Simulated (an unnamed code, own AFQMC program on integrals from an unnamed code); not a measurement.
# CH3Ge (doublet): quantum Monte Carlo beside coupled cluster at distance Ge1–C2 = 1.717 Å, cc-pVDZ, part 2 of 2

unnamed code, Gaussian basis, and an in-house AFQMC program on its integrals; all values are calculated; cc-pVDZ, frozen cores. The steps go on from the part before.

**9. Phaseless AFQMC, CISD trial on UHF**

It reads the integrals that the CCSD(T) run on this determinant wrote.

Run with:

```bash
afqmc ham --method phaseless --trial cisd --walkers 60 --populations 1 --least-time 40 --time-step 0.005 --steps-per-block 50 --equilibration-blocks 28 --max-blocks 300 --target-error 0.0004 --factor-cut 1e-05 --start spin_pure --seed 7560 --release-times 0.24,0.51,0.99,1.62,2.4 --release-step 0.03 --release-every 4 --taylor-order 6
```

Standard output:

```text
orbitals 41  electrons 6 5  factors 343 of 589
reference energy -2114.84989823 Eh
CCSD correlation -0.23451883 Eh in 18 cycles, weight of the determinant in the CISD state 0.7873
energy of the start -2115.070608 Eh
 block  time / (1/Eh)  mean weight  energy / Eh
     1     0.250  0.9989  -2115.074616
     2     0.500  1.0001  -2115.080304
     3     0.750  0.9988  -2115.088270
     4     1.000  1.0000  -2115.092009
     5     1.250  0.9982  -2115.090582
     6     1.500  1.0010  -2115.091386
     7     1.750  0.9997  -2115.085824
     8     2.000  0.9993  -2115.096377
     9     2.250  1.0020  -2115.099170
    10     2.500  0.9962  -2115.089624
    17     4.250  1.0009  -2115.091614
    25     6.250  1.0011  -2115.096171
    33     8.250  0.9983  -2115.092916
    41    10.250  1.0014  -2115.096014
    49    12.250  0.9990  -2115.095873
    57    14.250  1.0022  -2115.100466
    65    16.250  1.0009  -2115.095490
    73    18.250  0.9962  -2115.090807
    81    20.250  1.0008  -2115.094427
    89    22.250  1.0026  -2115.089523
    97    24.250  1.0014  -2115.092630
   105    26.250  1.0003  -2115.088691
   113    28.250  1.0018  -2115.091907
   121    30.250  0.9995  -2115.084185
   129    32.250  1.0019  -2115.099294
   137    34.250  1.0012  -2115.085012
   145    36.250  0.9997  -2115.088234
   153    38.250  0.9996  -2115.091082
   161    40.250  0.9991  -2115.098940
   169    42.250  1.0016  -2115.092720
   177    44.250  1.0013  -2115.097294
   185    46.250  1.0011  -2115.093074
   193    48.250  0.9976  -2115.093923
   201    50.250  1.0002  -2115.099630
   209    52.250  0.9999  -2115.090516
   217    54.250  0.9979  -2115.087077
   225    56.250  1.0009  -2115.102825
   233    58.250  0.9987  -2115.093807
   241    60.250  1.0003  -2115.097734
   249    62.250  0.9993  -2115.095423
   257    64.250  0.9996  -2115.091951
   265    66.250  1.0029  -2115.092254
   273    68.250  1.0020  -2115.096795
   281    70.250  0.9995  -2115.090249
   289    72.250  1.0032  -2115.094975
   297    74.250  1.0004  -2115.106396
   305    76.250  1.0015  -2115.089381
   313    78.250  0.9984  -2115.084285
   321    80.250  1.0013  -2115.093723
blocks merged  error / Eh  count
     1  0.000315  300
     2  0.000388  150
     4  0.000475  75
     8  0.000598  37
    16  0.000640  18
    32  0.000768  9
released: time / (1/Eh)  energy / Eh  error  mean overlap
  0.24  -2115.094648  0.000709  0.9936
  0.51  -2115.095363  0.000513  0.9889
  0.99  -2115.095008  0.000641  0.9919
  1.62  -2115.095485  0.000683  0.9709
  2.40  -2115.095080  0.000930  0.9636
energy -2115.093814 +/- 0.000640 Eh
```

Hardware: 1 thread of Intel Xeon Platinum 8259CL at 2.50GHz (Skylake/Cascade Lake), shared host.

Energy -57554.6347 ± 0.0174 eV. Caveats: constraint bias not in the error; error above the target. The error still grows with block length (0.0163 to 0.0209 eV), so the bar may be too small.

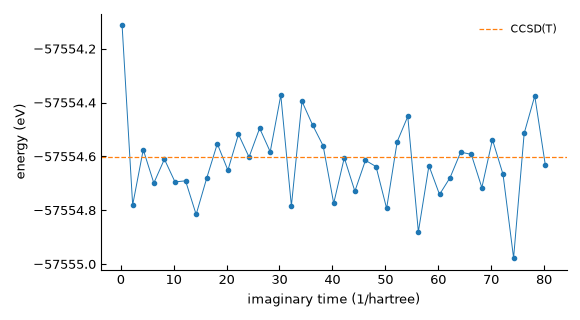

Block energies along the walk.

**10. CCSD(T) on ROHF**

in.yaml

```yaml
crystal:
  periodic: [false, false, false]
  atoms:
    - {symbol: Ge, position_ang: [-0.009906, 0.030801, 0.283591]}
    - {symbol: C, position_ang: [0.045889, -0.055443, -1.430334]}
    - {symbol: H, position_ang: [0.351684, -1.473937, 0.625597]}
    - {symbol: H, position_ang: [-0.405471, -0.896638, -1.956239]}
    - {symbol: H, position_ang: [0.220866, 0.811476, -2.063160]}
basis:
  gaussian: {orbitals: cc-pVDZ}
magnetization: {spin_polarized: false, initial_magnetization: 1}
correlation: {method: ccsd_t, electrons: outside_noble_gas, hamiltonian_folder: ham}
```

Run with:

```bash
dft run in.yaml --threads 1 --pin off --events-out ev --progress --plain --max-ram 1382MiB
```

Standard output (excerpt; [...] marks lines left out):

```text
Functional definition: HF
  name "HF"
  cite "Fock, Z. Phys. 61, 126 (1930) doi:10.1007/BF01340294"
  parent pbe
[...]
589 factors; integrals over basis functions are off by at most 9.9e-4 eV
[...]
mean field -57547.60055652 eV, -2114.8353132875 hartree, gradient 2.2e-6 eV, S^2 0.750000; 3 other end points of the search recorded, 0 dependent functions left out
[...]
15 core orbitals not correlated: weight in the atoms' cores, before any rotation towards them, 0.998 or more for the frozen orbitals, at most 0.002 for the correlated occupied ones
reference -57547.60055652 eV, -2114.8353132875 hartree; 6, 5 occupied and 35, 36 virtual orbitals, 589 factors
second order -5.42399900 eV of doubles, -0.07746008 eV of singles
cycle   1  -6.18429595 eV  change   -6.8e-1 eV  update   9.0e-2
[...]
cycle  17  -6.78129269 eV  change   -4.5e-6 eV  update   4.1e-6
perturbative correction -0.23406802 eV, -0.0086018411 hartree
Total energy: -57554.61591724 eV, -2115.0931230386 hartree
```

It took 20 s on 1 thread of Intel Xeon Platinum 8259CL at 2.50GHz (Skylake/Cascade Lake), shared host.

From the report: correlation -7.0154 eV; T1 0.126; largest double amplitude 0.16.

This run also writes the integrals to the folder ham.

**11. Phaseless AFQMC, CISD trial on ROHF**

It reads the integrals that the CCSD(T) run on this determinant wrote.

Run with:

```bash
afqmc ham --method phaseless --trial cisd --walkers 60 --populations 1 --least-time 40 --time-step 0.005 --steps-per-block 50 --equilibration-blocks 28 --max-blocks 300 --target-error 0.0004 --factor-cut 1e-05 --start spin_pure --seed 7560 --release-times 0.24,0.51,0.99,1.62,2.4 --release-step 0.03 --release-every 4 --taylor-order 6
```

Standard output:

```text
orbitals 41  electrons 6 5  factors 343 of 589
reference energy -2114.83531329 Eh
CCSD correlation -0.24920785 Eh in 18 cycles, weight of the determinant in the CISD state 0.6401
energy of the start -2115.084518 Eh
 block  time / (1/Eh)  mean weight  energy / Eh
     1     0.250  0.9988  -2115.080774
     2     0.500  1.0000  -2115.082687
     3     0.750  0.9987  -2115.087543
     4     1.000  1.0000  -2115.091168
     5     1.250  0.9983  -2115.090507
     6     1.500  1.0010  -2115.090207
     7     1.750  0.9997  -2115.086386
     8     2.000  0.9993  -2115.095720
     9     2.250  1.0018  -2115.096218
    10     2.500  0.9963  -2115.090158
    17     4.250  1.0008  -2115.092898
    25     6.250  1.0008  -2115.095241
    33     8.250  0.9981  -2115.091667
    41    10.250  1.0013  -2115.095890
    49    12.250  0.9993  -2115.096480
    57    14.250  1.0023  -2115.097404
    65    16.250  1.0009  -2115.087445
    73    18.250  0.9961  -2115.087702
    81    20.250  1.0014  -2115.090199
    89    22.250  1.0027  -2115.102024
    97    24.250  1.0016  -2115.099025
   105    26.250  1.0007  -2115.091077
   113    28.250  1.0017  -2115.094994
   121    30.250  0.9995  -2115.079520
   129    32.250  1.0020  -2115.092707
   137    34.250  1.0011  -2115.088854
   145    36.250  0.9996  -2115.089876
   153    38.250  0.9996  -2115.092782
   161    40.250  0.9989  -2115.103423
   169    42.250  1.0016  -2115.090102
   177    44.250  1.0015  -2115.093014
   185    46.250  1.0012  -2115.106985
   193    48.250  0.9977  -2115.094324
   201    50.250  1.0004  -2115.108279
   209    52.250  1.0003  -2115.089039
   217    54.250  0.9977  -2115.095045
   225    56.250  1.0006  -2115.110182
   233    58.250  0.9989  -2115.085039
   241    60.250  1.0004  -2115.093877
   249    62.250  0.9996  -2115.093426
   257    64.250  0.9995  -2115.093506
   265    66.250  1.0030  -2115.096986
   273    68.250  1.0022  -2115.099013
   281    70.250  1.0004  -2115.090813
   289    72.250  1.0030  -2115.093111
   297    74.250  0.9997  -2115.098504
   305    76.250  0.9993  -2115.094153
   313    78.250  0.9985  -2115.089129
   321    80.250  1.0015  -2115.093665
blocks merged  error / Eh  count
     1  0.000467  300
     2  0.000568  150
     4  0.000687  75
     8  0.000817  37
    16  0.000930  18
    32  0.000866  9
released: time / (1/Eh)  energy / Eh  error  mean overlap
  0.24  -2115.094631  0.000994  0.9962
  0.51  -2115.094853  0.000846  0.9899
  0.99  -2115.095376  0.001119  0.9941
  1.62  -2115.096098  0.001022  0.9776
  2.40  -2115.094329  0.001548  0.9631
energy -2115.094392 +/- 0.000930 Eh
```

Energy -57554.6505 ± 0.0253 eV. Caveats: constraint bias not in the error; error above the target.

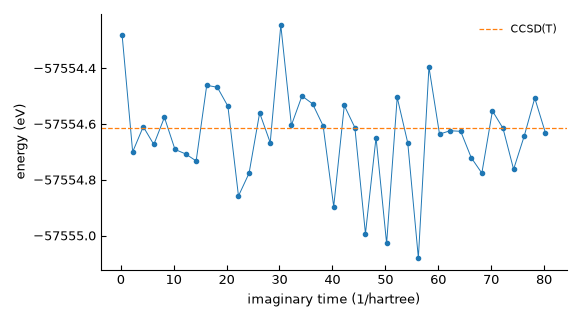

Block energies along the walk.

**12. AFQMC on the ladder**

On the UHF determinant, counted from CCSD(T) (a yardstick, not exact):

```
                                              level  energy (eV)  from CCSD(T) (kJ/mol)  statistical error (kJ/mol)
                                                 HF  -57547.9974                 +637.4                                    
                                                MP2  -57553.2170                 +133.8                                    
                                               CCSD  -57554.3790                  +21.7                                    
                                            CCSD(T)  -57554.6037                    0.0                                    
Phaseless AFQMC, CISD trial, step 0.005, 60 walkers  -57554.6347                   -3.0                         1.7
```

On the ROHF determinant, counted from CCSD(T) (a yardstick, not exact):

```
                                              level  energy (eV)  from CCSD(T) (kJ/mol)  statistical error (kJ/mol)
                                                 HF  -57547.6006                 +676.9                                    
                                                MP2  -57553.1020                 +146.1                                    
                                               CCSD  -57554.3818                  +22.6                                    
                                            CCSD(T)  -57554.6159                    0.0                                    
Phaseless AFQMC, CISD trial, step 0.005, 60 walkers  -57554.6505                   -3.3                         2.4
```

The functionals' totals stand on their own zeros and serve differences with other points: PBE -57590.049 eV; r2SCAN -57599.213 eV; PBE0 -57591.663 eV; B3LYP -57601.543 eV; wB97M-V -57596.226 eV; B2PLYP -57587.370 eV.

**13. Outcome**

This closing draws on all 2 parts.

| quantity | value |
| --- | --- |
| Phaseless AFQMC, CISD trial on UHF from CCSD(T) | -3.0 ± 1.7 kJ/mol |
| Phaseless AFQMC, CISD trial on ROHF from CCSD(T) | -3.3 ± 2.4 kJ/mol |

On UHF the phaseless walk with the CISD trial lies -3.0 kJ/mol from CCSD(T), within three error bars. On ROHF the phaseless walk with the CISD trial lies -3.3 kJ/mol from CCSD(T), within three error bars. Error bars are statistical and leave out the constraint, the time step and what remains of the start.
